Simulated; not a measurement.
Consider Sm (R-3m), space group R-3m.

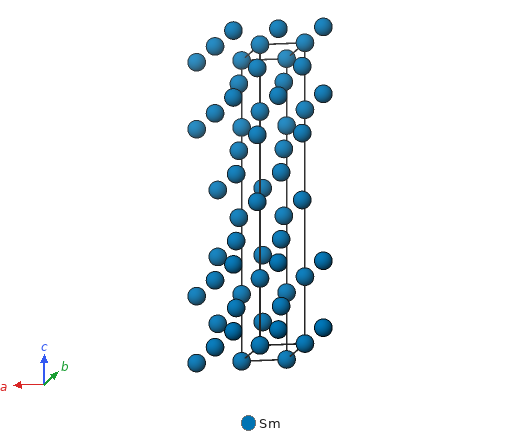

The structure (samarium blue). 2×2×1 conventional cells are drawn. Some periodic images of atoms are drawn too.

Symmetry: R-3m, No. 166, trigonal system. The conventional cell has a = 3.573 Å, b = 3.573 Å, c = 25.756 Å, α = 90.00°, β = 90.00°, γ = 120.00°. Nearest to Sm lie 12 Sm at 3.52 to 3.57 Å.

```cif
data_structure
_symmetry_space_group_name_H-M 'P 1'
_symmetry_Int_Tables_number 1
_cell_length_a 8.8296
_cell_length_b 8.8296
_cell_length_c 8.8296
_cell_angle_alpha 23.345
_cell_angle_beta 23.345
_cell_angle_gamma 23.345
_cell_volume 94.90
loop_
_atom_site_label
_atom_site_type_symbol
_atom_site_fract_x
_atom_site_fract_y
_atom_site_fract_z
_atom_site_occupancy
Sm1 Sm 0.00000 0.00000 0.00000 1
Sm2 Sm 0.77752 0.77752 0.77752 1
Sm3 Sm 0.22248 0.22248 0.22248 1
```

Computed with an electronic-structure code: DFT PBEsol, scalar-relativistic, plane waves, norm-conserving pseudopotentials, 4f of the trivalent lanthanide in the core. Run with cutoff 680.285 eV, 6×6×6 k-mesh, Methfessel-Paxton occupations, smearing width 0.2 eV, 8×8×8 scattering mesh, electron occupations off, 2×2×2 q-mesh. This run has no spin polarisation, although Sm can carry a moment. The resistivity is not converged: the component that moves most changes by 37 % between the two finest meshes at 300 K.

Question: What does the calculation give for the Eliashberg function α²F against phonon energy?

λ = 2∫α²F(ω)/ω dω weights soft modes most: the lower half of the spectrum holds 10 % of the area but 17 % of λ. The coupling constant from the curve is λ = 0.67; modes below 9.41 meV give half. Distinct peaks of the Eliashberg function α²F (α²F) stand at 9.20, 11.16, 11.48, 12.03 and 13.12 meV; the one at 13.1 meV is strongest.

The Eliashberg function α²F has structure finer than the step of the table below, so its rows give means over 0.5 meV, whole bins alone (the curve runs from 0.054 to 13.9 meV). Peaks (meV: height): α²F 6.91: 0.426, 9.20: 0.514, 11.16: 0.609, 11.48: 0.709, 12.03: 0.581, 13.12: 0.797; α²F tr 6.91: 0.451, 9.20: 0.516, 11.16: 0.632, 11.48: 0.719, 12.03: 0.606, 13.12: 0.790.

The Eliashberg function α²F by phonon energy; means over each step:

```tsv
phonon energy (meV)	α²F	α²F tr
0.5	0	0
1.0	8.7e-5	3.2e-5
1.5	4.6e-4	2.7e-4
2.0	0.00145	0.00103
2.5	0.00384	0.00296
3.0	0.00782	0.00626
3.5	0.0140	0.0115
4.0	0.0233	0.0196
4.5	0.0374	0.0324
5.0	0.0586	0.0531
5.5	0.0897	0.0850
6.0	0.147	0.145
6.5	0.238	0.246
7.0	0.364	0.379
7.5	0.335	0.334
8.0	0.255	0.248
8.5	0.298	0.293
9.0	0.436	0.440
9.5	0.392	0.392
10.0	0.329	0.328
10.5	0.307	0.301
11.0	0.442	0.451
11.5	0.595	0.609
12.0	0.464	0.478
12.5	0.472	0.504
13.0	0.629	0.653
13.5	0.333	0.348
```

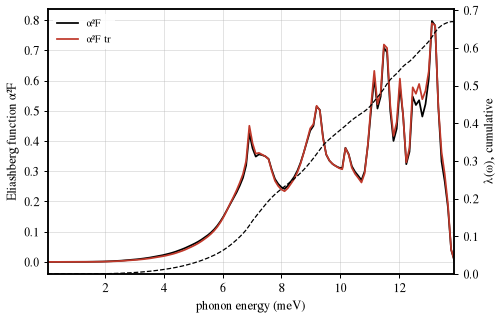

Eliashberg function α²F against phonon energy. The dashed line is the running λ.

Cost of the run (DFPT phonons and electron-phonon coupling, PBEsol, Sm, 3 atoms, k-mesh 6×6×6, cutoff 680.3 eV, q-mesh 2×2×2, dense mesh 8×8×8): 9.3 min of wall time on 4 threads of Arm Neoverse V2, shared host.

[Logs are printed without paths, hosts, clocks, repeated set-up lines and the standing remarks that a program may print on its own settings, such as how far it seeks lower states.]

[Hosts, paths, dates, database ids (printed as entryN), source tags and the programs' standing remarks are cut or masked in the printed files.]
